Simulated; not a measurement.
# Paramagnetic NMR shifts of Mg₆MnO₈ against temperature

Mg₆MnO₈, cubic, space group Fm3̄m (No. 225). Each Mn ion has spin 3/2; the little of its spin density that sits at the other nuclei shifts their NMR lines. That density was computed with PBEsol (U = 3.9 eV on Mn), relaxed atoms and all moments parallel, and scaled down to the polarisation that a field gives above the ordering temperature, as S(S + 1)/(T − θ), with θ set to zero, which leaves the size of the shifts rough.

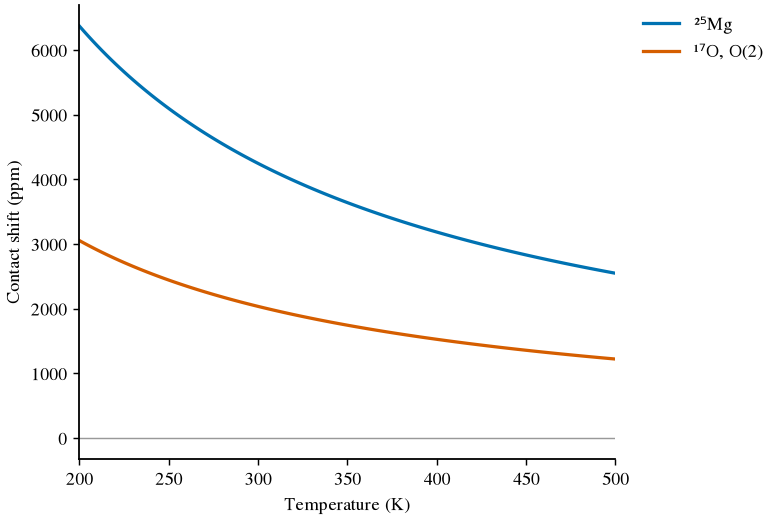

Of the nuclei drawn, Mg shifts most, from 5790 ppm at 220 K to 2650 ppm at 480 K. With θ = 0 each shift is proportional to 1/T, which is Curie's law; couplings between the moments change that. A line that moves so with temperature is how one tells a paramagnetic shift from an ordinary chemical shift, which hardly moves. Orbital shifts and those from an anisotropic g aren't included. The structure is taken as given: this run doesn't tell whether it is the form that the compound takes at room conditions.

Measured cost: 12 s on 4 threads of Arm Neoverse V1, shared host (SCF and fields at the nuclei, PBEsol+U, spin-polarised, Mg6MnO8, 15 atoms, k-mesh 5×5×5, cutoff 420 eV).
